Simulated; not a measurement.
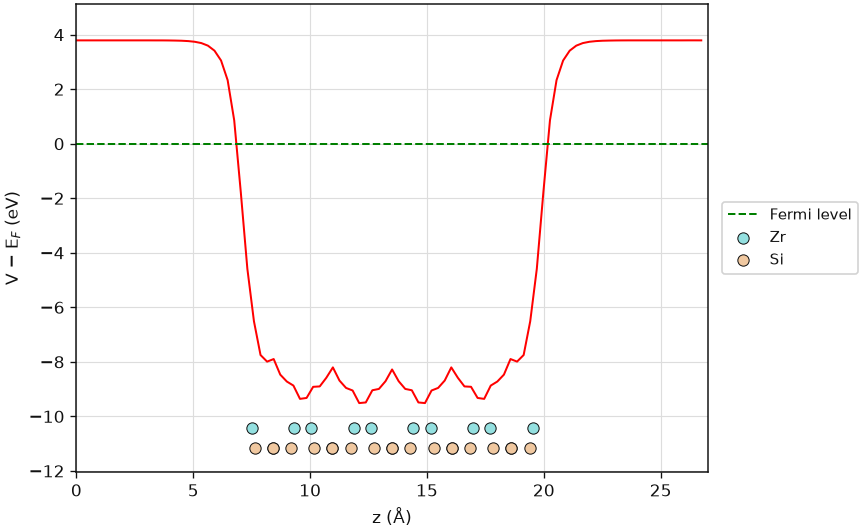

Plane-averaged electrostatic potential energy of an electron across the slab; circles at the bottom mark the heights of the atoms.

Structure: a (111) slab cut from ZrSi2 (Cmcm), unrelaxed, ended by ZrSi planes, 30 atoms in the cell; a = 5.18 Å, b = 7.51 Å, c = 27.02 Å, α = 90.00°, β = 90.00°, γ = 99.98°.

DFT PBEsol, scalar-relativistic, plane waves, PAW, no spin polarisation, 7×5×1 k mesh, 420 eV cutoff, Gaussian smearing of 0.1 eV.

**Read off the work function of each face.**

The work function is 3.79 eV, the same on both faces. The two vacuum levels agree, so the slab has no net dipole along its normal.

**How thick are slab and vacuum?**

The outermost atoms are 12.0 Å apart, which leaves 15.0 Å of vacuum in a cell 27.0 Å high.

The atoms aren't at rest in this cell (largest force 1.5 eV/Å), so the relaxed material can differ.

Run time: the PBEsol single point behind this (30 atoms in its input) needed 2.1 min of wall time on 4 threads of Arm Neoverse V2, with a peak memory of 3.7 GiB. The host was shared with other jobs. The program was a development build.
